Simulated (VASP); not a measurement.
**Single-point calculation of AlN (part 1 of 2)**

The run: single-point calculation of AlN (32 atoms in the cell). Method and program: Kohn-Sham DFT of a periodic cell, LDA, VASP PAW LDA potentials, recommended, no spin polarisation (VASP 6.6.1).

The structure derives from an entry of the Crystallography Open Database. It belongs to a series of runs on one base structure; here: grid = ENCUT=350 dk=0.35 cell=2x2x2 ISMEAR=0 SIGMA=0.05 LREAL=Auto EDIFF=1e-06.

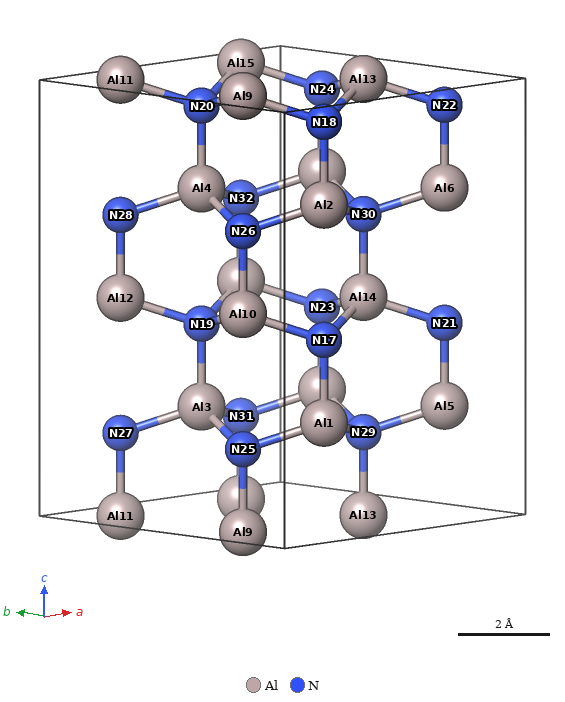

*The structure (ball-and-stick view of the cell of the calculation, seen at an oblique angle; atoms are numbered from 1 in the order of the input). An atom can appear more than once, as a periodic image.*

INCAR
```
SYSTEM = AlN
PREC = Accurate ; ENCUT = 350
EDIFF = 1E-6 ; ISMEAR = 0
SIGMA = 0.05 ; LREAL = Auto
LASPH = .TRUE. ; NELM = 120
ALGO = Fast ; ISIF = 2
LWAVE = .FALSE. ; LCHARG = .FALSE.
GGA = CA ; NBANDS = 74
NCORE = 1 ; KPAR = 2
```

KPOINTS
```
Automatic mesh
0
G
  4 4 2
  0 0 0
```

POSCAR
```
AlN
1.0
    6.2260000000      0.0000000000      0.0000000000
   -3.1130000000      5.3918741640      0.0000000000
    0.0000000000      0.0000000000      9.9620000000
Al N
16 16
Direct
    0.3333333334      0.1666666666      0.2500000000
    0.3333333334      0.1666666666      0.7500000000
    0.3333333334      0.6666666666      0.2500000000
    0.3333333334      0.6666666666      0.7500000000
    0.8333333333      0.1666666666      0.2500000000
    0.8333333333      0.1666666666      0.7500000000
    0.8333333333      0.6666666666      0.2500000000
    0.8333333333      0.6666666666      0.7500000000
    0.1666666666      0.3333333334      0.0000000000
    0.1666666666      0.3333333334      0.5000000000
    0.1666666666      0.8333333333      0.0000000000
    0.1666666666      0.8333333333      0.5000000000
    0.6666666666      0.3333333334      0.0000000000
    0.6666666666      0.3333333334      0.5000000000
    0.6666666666      0.8333333333      0.0000000000
    0.6666666666      0.8333333333      0.5000000000
    0.3333333334      0.1666666666      0.4400000000
    0.3333333334      0.1666666666      0.9400000000
    0.3333333334      0.6666666666      0.4400000000
    0.3333333334      0.6666666666      0.9400000000
    0.8333333333      0.1666666666      0.4400000000
    0.8333333333      0.1666666666      0.9400000000
    0.8333333333      0.6666666666      0.4400000000
    0.8333333333      0.6666666666      0.9400000000
    0.1666666666      0.3333333334      0.1900000000
    0.1666666666      0.3333333334      0.6900000000
    0.1666666666      0.8333333333      0.1900000000
    0.1666666666      0.8333333333      0.6900000000
    0.6666666666      0.3333333334      0.1900000000
    0.6666666666      0.3333333334      0.6900000000
    0.6666666666      0.8333333333      0.1900000000
    0.6666666666      0.8333333333      0.6900000000
```

Machine: 4 threads of Intel Xeon (Sapphire Rapids), 192 GiB of memory available, shared host.

Command:
```bash
cat potpaw_LDA.64/Al/POTCAR potpaw_LDA.64/N/POTCAR > POTCAR
mpirun -np 4 vasp_std > vasp.out
```

OSZICAR
```
N       E                     dE             d eps       ncg     rms          rms(c)
DAV:   1     0.458203459934E+03    0.45820E+03   -0.48224E+04  1184   0.113E+03
DAV:   2    -0.253568427938E+03   -0.71177E+03   -0.69058E+03  1534   0.257E+02
DAV:   3    -0.300476721517E+03   -0.46908E+02   -0.46704E+02  1318   0.748E+01
DAV:   4    -0.301294788074E+03   -0.81807E+00   -0.81630E+00  1456   0.997E+00
DAV:   5    -0.301309739705E+03   -0.14952E-01   -0.14936E-01  1328   0.131E+00    0.339E+01
RMM:   6    -0.262465905723E+03    0.38844E+02   -0.17297E+02  1263   0.374E+01    0.126E+01
RMM:   7    -0.262790997907E+03   -0.32509E+00   -0.17801E+01  1310   0.115E+01    0.837E+00
RMM:   8    -0.262432387747E+03    0.35861E+00   -0.18854E+00  1320   0.493E+00    0.627E-01
RMM:   9    -0.262480177666E+03   -0.47790E-01   -0.49612E-01  1376   0.181E+00    0.620E-01
RMM:  10    -0.262487312104E+03   -0.71344E-02   -0.74056E-02  1387   0.756E-01    0.766E-01
RMM:  11    -0.262506597976E+03   -0.19286E-01   -0.98500E-02  1343   0.801E-01    0.102E+00
RMM:  12    -0.262495609304E+03    0.10989E-01   -0.13254E-02  1335   0.350E-01    0.703E-01
RMM:  13    -0.262494156501E+03    0.14528E-02   -0.29027E-03  1344   0.178E-01    0.631E-01
RMM:  14    -0.262493408863E+03    0.74764E-03   -0.63260E-04  1362   0.728E-02    0.561E-01
RMM:  15    -0.262491001786E+03    0.24071E-02   -0.29088E-03  1449   0.148E-01    0.413E-01
RMM:  16    -0.262489734078E+03    0.12677E-02   -0.16103E-03  1342   0.113E-01    0.304E-01
RMM:  17    -0.262488959440E+03    0.77464E-03   -0.12808E-03  1342   0.979E-02    0.183E-01
RMM:  18    -0.262488600619E+03    0.35882E-03   -0.10842E-03  1344   0.913E-02    0.817E-02
RMM:  19    -0.262488531555E+03    0.69064E-04   -0.40858E-04  1345   0.576E-02    0.277E-02
RMM:  20    -0.262488530175E+03    0.13802E-05   -0.12542E-04  1371   0.321E-02    0.938E-03
RMM:  21    -0.262488533037E+03   -0.28619E-05   -0.35877E-05  1238   0.159E-02    0.217E-03
RMM:  22    -0.262488533486E+03   -0.44932E-06   -0.50192E-06  1075   0.613E-03
   1 F= -.26248853E+03 E0= -.26248853E+03  d E =-.163847E-10
```

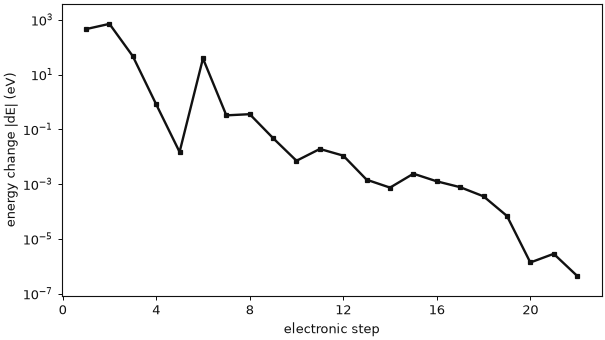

*Convergence of the self-consistent field: energy change |dE| against the electronic step.*

It takes 22 electronic steps. The density is held fixed in the first few steps, and dE rises again when its update begins.

Parts of OUTCAR
```
SYSTEM = AlN
   PREC = Accurate
   ENCUT = 350
   EDIFF = 1E-6
   ISMEAR = 0
   LREAL = Auto
   LASPH = .TRUE.
   NELM = 120
   ISIF = 2
   GGA = CA

 Found      8 irreducible k-points:

 Following reciprocal coordinates:
            Coordinates               Weight
  0.000000  0.000000  0.000000      1.000000
  0.250000  0.000000  0.000000      6.000000
  0.500000  0.000000  0.000000      3.000000
  0.250000  0.250000  0.000000      6.000000
  0.000000  0.000000  0.500000      1.000000
  0.250000  0.000000  0.500000      6.000000
   k-points           NKPTS =      8   k-points in BZ     NKDIM =      8   number of bands    NBANDS=     74
   number of dos      NEDOS =    301   number of ions     NIONS =     32
   total plane-waves  NPLWV = 102400
   dimension x,y,z NGX =    40 NGY =   40 NGZ =   64
   dimension x,y,z NGXF=    80 NGYF=   80 NGZF=  128
   ions per type =              16  16
   NGX,Y,Z   is equivalent  to a cutoff of  10.68, 10.68, 10.68 a.u.
   NGXF,Y,Z  is equivalent  to a cutoff of  21.36, 21.36, 21.36 a.u.
 SYSTEM =  AlN
   PREC   = accura    normal or accurate (medium, high low for compatibility)
   ISTART =      0    job   : 0-new  1-cont  2-samecut
   ICHARG =      2    charge: 1-file 2-atom 10-const
   ISPIN  =      1    spin polarized calculation?
   LNONCOLLINEAR =      F non collinear calculations
   LSORBIT =      F    spin-orbit coupling
   LASPH  =      T    aspherical Exc in radial PAW
   ENCUT  =  350.0 eV  25.72 Ry    5.07 a.u.   9.50  9.50 15.20*2*pi/ulx,y,z
   NELM   =    120;   NELMIN=  2; NELMDL= -5     # of ELM steps
   EDIFF  = 0.1E-05   stopping-criterion for ELM
   LREAL  =      T    real-space projection
   EDIFFG = 0.1E-04   stopping-criterion for IOM
   NSW    =      0    number of steps for IOM
   IBRION =     -1    ionic relax: 0-MD 1-quasi-New 2-CG
   NFREE  =      0    steps in history (QN), initial steepest desc. (CG)
   ISIF   =      2    stress and relaxation
   ISYM   =      2    0-nonsym 1-usesym 2-fastsym
   POTIM  = 0.5000    time-step for ionic-motion
   TEBEG  =    0.0;   TEEND  =   0.0 temperature during run
   PSTRESS=    0.0 pullay stress
   NELECT =     128.0000    total number of electrons
   NUPDOWN=      -1.0000    fix difference up-down
   EMIN   =  10.00;   EMAX   =-10.00  energy-range for DOS
   EFERMI =   0.00;   METHOD = LEGACY
   ISMEAR =     0;   SIGMA  =   0.05  broadening in eV -4-tet -1-fermi 0-gaus
   EFERMI_NEDOS =   21; number of points for ismear=-14 and -15
   IALGO  =     68    algorithm
   IMIX   =      4    mixing-type and parameters
     AMIX     =   0.40;   BMIX     =  1.00
     AMIX_MAG =   1.60;   BMIX_MAG =  1.00
  volume/ion in A,a.u.               =      10.45        70.52
  Fermi-wavevector in a.u.,A,eV,Ry     =   1.188629  2.246183 19.222843  1.412839
  Thomas-Fermi vector in A             =   2.324754
   LORBIT       =      0    0 simple, 1 ext, 2 COOP (PROOUT), +10 PAW based schemes
   GGA     = CA    functional components
   LHFCALC =     F    Hartree Fock is set to
   AEXX    =    0.0000 exact exchange contribution
   IVDW    =     0    specifies the selected vdW correction
   LEPSILON=     F    determine dielectric tensor
   LRPA    =     F    only Hartree local field effects (RPA)
 non-spin polarized calculation
 RMM-DIIS sequential band-by-band and
 Gauss-broadening in eV      SIGMA  =   0.05
  energy-cutoff  :      350.00
  volume of cell :      334.42
 maximum number of plane-waves:      4998
 NGX is ok and might be reduce to    40
   NGX = 19   NGY = 19   NGZ = 31

 number of electron     127.9999988 magnetization

 Free energy of the ion-electron system (eV)
  ---------------------------------------------------
  ext. energy  EPLUGINS =         0.00000000
  ---------------------------------------------------
  free energy    TOTEN  =      -262.48853349 eV

  energy without entropy =     -262.48853349  energy(sigma->0) =     -262.48853349

 E-fermi :   6.0648     XC(G=0): -11.2427     alpha+bet :-15.8758

 val. band max:        5.8538479092   @ k =   0.0000   0.0000   0.0000
 cond. band min:      10.0754941666   @ k =   0.0000   0.0000   0.0000
 fundamental gap:      4.2216462575
 Fermi energy:         6.0648031005

 k-point     1 :       0.0000    0.0000    0.0000
  band No.  band energies     occupation
      1      -9.1685      2.00000
      2      -8.2619      2.00000
      3      -8.2619      2.00000
      4      -7.1489      2.00000
      5      -7.1489      2.00000
      6      -7.1489      2.00000
      7      -6.9549      2.00000
      8      -6.7618      2.00000
      9      -6.7618      2.00000
     10      -6.7618      2.00000
     11      -6.7618      2.00000
     12      -6.7618      2.00000
     13      -6.7618      2.00000
     14      -6.4319      2.00000
     15      -6.4319      2.00000
     16      -6.4319      2.00000
     17      -0.1600      2.00000
     18       0.2354      2.00000
     19       0.2354      2.00000
     20       0.2354      2.00000
     21       0.2354      2.00000
     22       0.2354      2.00000
     23       0.2354      2.00000
     24       0.3944      2.00000
     25       0.3944      2.00000
     26       0.3944      2.00000
     27       1.6982      2.00000
     28       1.6982      2.00000
     29       1.6982      2.00000
     30       2.4946      2.00000
     31       2.4946      2.00000
     32       2.4946      2.00000
     33       2.5324      2.00000
     34       2.5324      2.00000
     35       3.7848      2.00000
     36       3.7848      2.00000
     37       3.7848      2.00000
     38       4.0629      2.00000
     39       4.0629      2.00000
     40       4.0629      2.00000
     41       4.4064      2.00000
     42       4.4064      2.00000
     43       4.4064      2.00000
     44       4.4064      2.00000
     45       4.4064      2.00000
     46       4.4064      2.00000
     47       4.4971      2.00000
     48       4.4971      2.00000
     49       4.4971      2.00000
     50       4.4971      2.00000
     51       4.4971      2.00000
     52       4.4971      2.00000
     53       5.0317      2.00000
     54       5.0317      2.00000
     55       5.1983      2.00000
     56       5.1983      2.00000
     57       5.1983      2.00000
     58       5.3323      2.00000
     59       5.3323      2.00000
     60       5.3323      2.00000
     61       5.3323      2.00000
     62       5.6732      2.00000
     63       5.6732      2.00000
     64       5.8538      2.00000
     65      10.0755      0.00000
     66      11.0633      0.00000
     67      11.0633      0.00000
     68      11.0633      0.00000
     69      11.0637      0.00000
     70      11.0645      0.00000
     71      11.0676      0.00000
     72      11.5547      0.00000
     73      12.0067      0.00000
     74      12.2281      0.00000

 k-point     2 :       0.2500    0.0000    0.0000
  band No.  band energies     occupation
      1      -8.9674      2.00000
      2      -8.0868      2.00000
      3      -8.0868      2.00000
      4      -7.6400      2.00000
      5      -7.2035      2.00000
      6      -7.2035      2.00000
      7      -7.0441      2.00000
      8      -7.0441      2.00000
      9      -6.8423      2.00000
     10      -6.7765      2.00000
     11      -6.7765      2.00000
     12      -6.7765      2.00000
     13      -6.7765      2.00000
     14      -6.3847      2.00000
     15      -6.3847      2.00000
     16      -6.3841      2.00000
     17       0.0765      2.00000
     18       0.5147      2.00000
     19       0.5147      2.00000
     20       0.5147      2.00000
     21       0.5147      2.00000
     22       0.6840      2.00000
     23       0.6840      2.00000
     24       0.7540      2.00000
     25       0.7540      2.00000
     26       0.9522      2.00000
     27       1.7463      2.00000
     28       1.8880      2.00000
     29       1.8880      2.00000
     30       2.2029      2.00000
     31       2.3930      2.00000
     32       2.3930      2.00000
     33       2.4644      2.00000
     34       2.4644      2.00000
     35       3.2722      2.00000
     36       3.2722      2.00000
     37       3.5582      2.00000
     38       3.5582      2.00000
     39       3.5582      2.00000
     40       3.5582      2.00000
     41       3.9232      2.00000
     42       4.1474      2.00000
     43       4.2363      2.00000
     44       4.2363      2.00000
     45       4.3676      2.00000
     46       4.3676      2.00000
     47       4.5272      2.00000
     48       4.5272      2.00000
     49       4.7040      2.00000
     50       4.7073      2.00000
     51       4.7073      2.00000
     52       4.7755      2.00000
     53       4.8103      2.00000
     54       4.8103      2.00000
     55       4.8326      2.00000
     56       4.8326      2.00000
     57       4.8326      2.00000
     58       4.8326      2.00000
     59       4.8560      2.00000
     60       5.1832      2.00000
     61       5.1832      2.00000
     62       5.2831      2.00000
     63       5.6398      2.00000
     64       5.7654      2.00000
     65      10.8968      0.00000
     66      11.4163      0.00000
     67      11.4180      0.00000
     68      11.5367      0.00000
     69      11.5459      0.00000
     70      11.6655      0.00000
     71      11.6664      0.00000
     72      11.6670      0.00000
     73      11.7250      0.00000
     74      12.5804      0.00000

 k-point     3 :       0.5000    0.0000    0.0000
  band No.  band energies     occupation
      1      -8.4050      2.00000
      2      -8.4050      2.00000
      3      -7.6150      2.00000
      4      -7.6150      2.00000
      5      -7.6150      2.00000
      6      -7.6150      2.00000
      7      -7.2517      2.00000
      8      -7.2517      2.00000
      9      -6.7911      2.00000
     10      -6.7911      2.00000
     11      -6.7911      2.00000
     12      -6.7911      2.00000
     13      -6.5758      2.00000
     14      -6.5758      2.00000
     15      -6.3439      2.00000
     16      -6.3439      2.00000
     17       0.7490      2.00000
     18       0.7490      2.00000
     19       0.9025      2.00000
     20       0.9025      2.00000
     21       0.9025      2.00000
     22       0.9025      2.00000
     23       1.2460      2.00000
     24       1.2460      2.00000
     25       1.7618      2.00000
     26       1.7618      2.00000
     27       1.8507      2.00000
     28       1.8507      2.00000
     29       1.8507      2.00000
     30       1.8507      2.00000
     31       2.3017      2.00000
     32       2.3017      2.00000
     33       2.4090      2.00000
     34       2.4090      2.00000
     35       2.8839      2.00000
     36       2.8839      2.00000
     37       2.8839      2.00000
     38       2.8839      2.00000
     39       3.0108      2.00000
     40       3.0108      2.00000
     41       3.4250      2.00000
     42       3.4250      2.00000
     43       4.0753      2.00000
     44       4.0753      2.00000
     45       4.2682      2.00000
     46       4.2682      2.00000
     47       4.2682      2.00000
     48       4.2682      2.00000
     49       4.3091      2.00000
     50       4.3091      2.00000
     51       4.4127      2.00000
     52       4.4127      2.00000
     53       4.8436      2.00000
     54       4.8436      2.00000
     55       4.8436      2.00000
     56       4.8436      2.00000
     57       4.9002      2.00000
     58       4.9002      2.00000
     59       4.9002      2.00000
     60       4.9002      2.00000
     61       5.4138      2.00000
     62       5.4138      2.00000
     63       5.4838      2.00000
     64       5.4838      2.00000
     65      11.4534      0.00000
     66      11.4534      0.00000
     67      12.0045      0.00000
     68      12.0050      0.00000
     69      12.2982      0.00000
     70      12.2982      0.00000
     71      12.3070      0.00000
     72      12.3720      0.00000
     73      12.4119      0.00000
     74      12.4119      0.00000
```
